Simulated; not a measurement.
# EuCuAs: how its magnetic order melts

EuCuAs in the hexagonal space group P6₃/mmc, a = 4.199 Å and c = 8.334 Å. Exchange couplings were computed with PBE+U (a plane-wave cutoff of 420 eV and 8 × 8 × 4 k-points), with U = 6 eV on Eu f, in the ferromagnetic state. A classical Heisenberg model with these couplings (pairs out to 11.1 Å, 800 spins in a periodic cell) was then sampled by Monte Carlo. The order parameter is 1 when all spins follow the pattern of the state that the couplings come from.

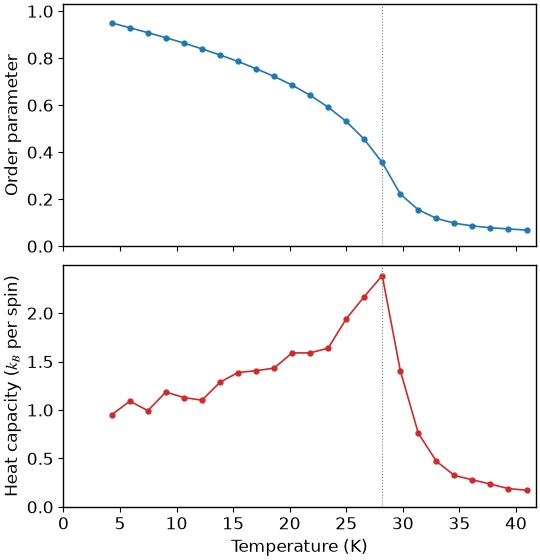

The heat capacity is highest at 28 K, and the order parameter falls through one half at 26 K. Mean-field theory with the same couplings gives 36 K, 26 % more: it leaves out fluctuations, and the small cell moves the peak down by a few per cent too. The heat capacity tends to about 1 k_B per spin at low temperature, as it must for classical spins; real, quantum spins freeze out and it goes to zero. The real crystal takes a spiral order below about 14.5 K (arXiv:2305.00295); these couplings favour a collinear order instead. The cell is a computed one from the Materials Project, not a measured one.

Run time: 10 min on 4 threads of Arm Neoverse V2, shared host (SCF, exchange couplings and bands, from a saved state, PBE+U, spin-polarised, EuCuAs, 6 atoms, k-mesh 8×8×4, cutoff 420 eV). The earlier runs whose files it reads are not counted.
